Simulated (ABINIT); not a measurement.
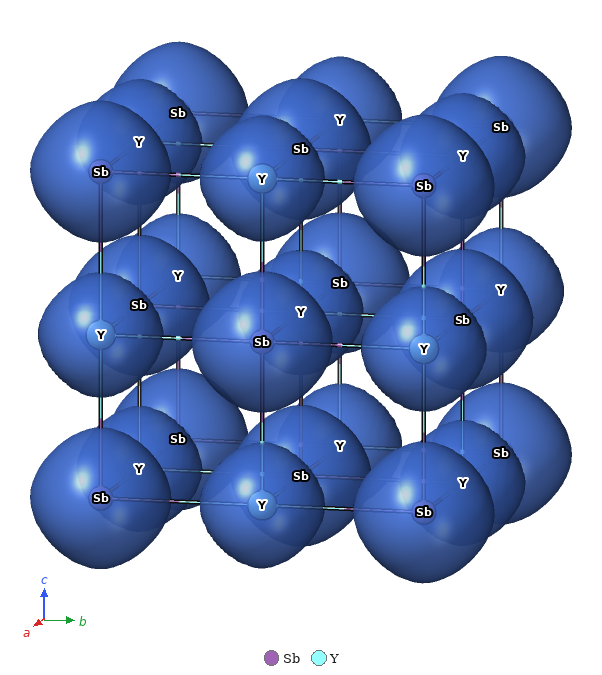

*YSb. Isosurface of the valence pseudo-density at 0.3 e/Å³ (blue), seen slightly off an axis. Sticks mark near contacts.*

Space group Fm-3m.

Computed with ABINIT Kohn-Sham DFT of a periodic cell, r2SCAN, JTH PAW PBE v2.0 (ABINIT).

Core electrons are frozen (PAW), and the valence fields are smoothed inside the atomic spheres.

```
CELL_PARAMETERS angstrom
6.19000 0.00000 0.00000
0.00000 6.19000 0.00000
0.00000 0.00000 6.19000
ATOMIC_POSITIONS crystal
Sb 0.00000 0.00000 0.00000
Sb 0.50000 0.50000 0.00000
Sb 0.50000 0.00000 0.50000
Sb 0.00000 0.50000 0.50000
Y 0.50000 0.00000 0.00000
Y 0.00000 0.50000 0.00000
Y 0.00000 0.00000 0.50000
Y 0.50000 0.50000 0.50000
```

### Which contacts does the surface bridge?

At this value the density breaks into separate islands; it holds about 80 % of the electrons treated as valence. It bridges none of the near contacts. It is pinched off along the shortest Y–Sb (3.10 Å) contacts. On the grid the lowest density along these lines, outside the cores, is 0.21 e/Å³ (Y–Sb, 3.10 Å).

Timing: the r2SCAN single point behind this (2 atoms in its input) took 23 s of wall time on one thread of Arm Neoverse V1. Launch command: `abinit run.abi > log 2>&1`. The host was shared with other jobs, which can slow a run.
